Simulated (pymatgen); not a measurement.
# Reading strain from powder lines: RbBC₄N₄

RbBC₄N₄ (space group I4₁/a, No. 88), a = 7.135 Å and c = 14.820 Å. Kinematic patterns for Cu Kα₁ radiation (1.5406 Å), computed for this cell and for copies with all axes scaled by −2.0 % and +0.5 %.

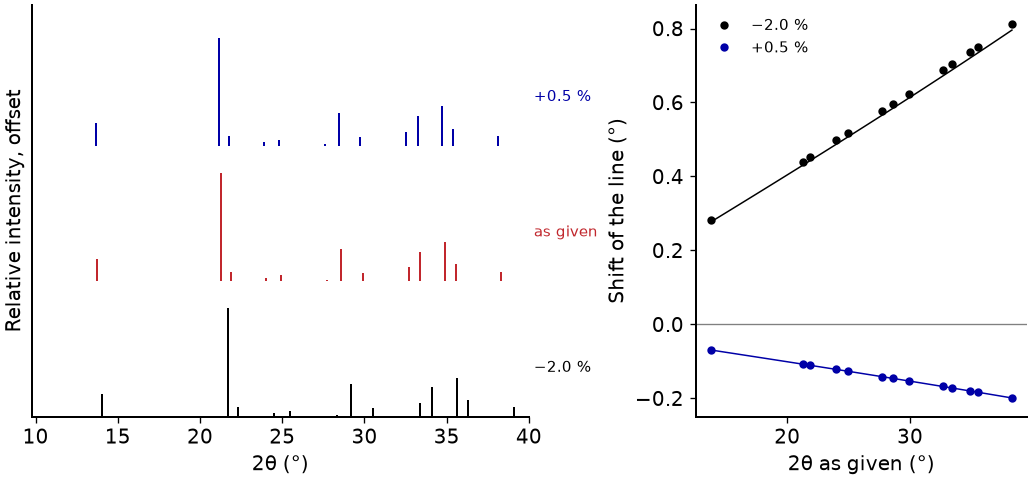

When every axis shrinks by 2.0 %, (101) at 13.76° moves by 0.28° and (301) at 38.30° by 0.81°. Differentiating Bragg's law gives Δ(2θ) = −2 tan θ · Δd/d (the curves on the right), so the same strain shifts lines at high angles most. That's why lattice constants are best taken from them.

Wall times of the underlying runs (pymatgen, X-ray powder pattern, RbBC4N4): 3 runs, 1.3 to 1.4 s each, on 1 thread of Arm Neoverse V2, shared host.
